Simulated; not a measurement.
# The crystal structure of Ba₂Si

Ba₂Si, orthorhombic, space group Pnma (No. 62), a = 8.262 Å, b = 5.274 Å and c = 9.973 Å. Cell and atoms were relaxed with PBEsol.

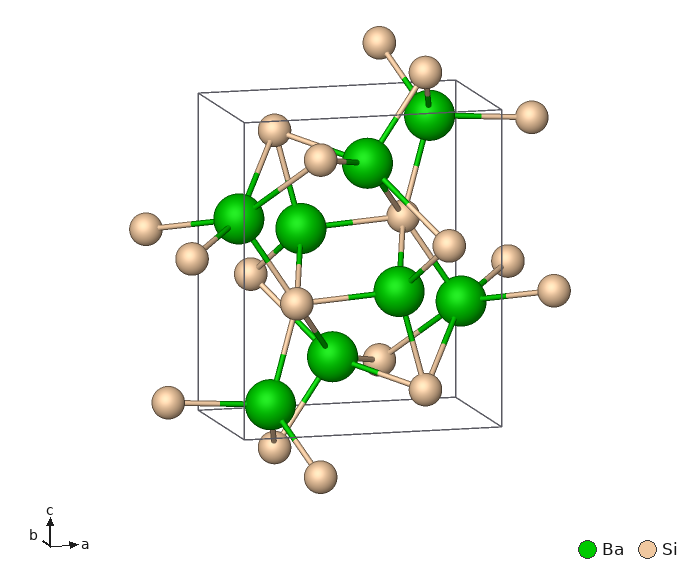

Thin lines mark the conventional cell. Atoms beyond the cell are drawn where they complete the neighbours of those inside.

Of the 8 Ba atoms in the cell, 4 have five Si neighbours, three at 3.33–3.53 Å and two at 3.93 Å, at the corners of a distorted square pyramid. The other 4 have four Si neighbours, 3.24–3.34 Å away, at the corners of a distorted tetrahedron. Each Si is bound to nine Ba. The bonds link all atoms into one three-dimensional net.

The conventional cell holds 4 formula units in 434.6 Å³, which makes a density of 4.63 g/cm³. The structure is taken as given: this run doesn't tell whether it is the form that the compound takes at room conditions.

The run (cell relaxation, PBEsol, Ba2Si, 12 atoms, k-mesh 5×7×4, cutoff 420 eV) took 94 s on 4 threads of Arm Neoverse V1, shared host.
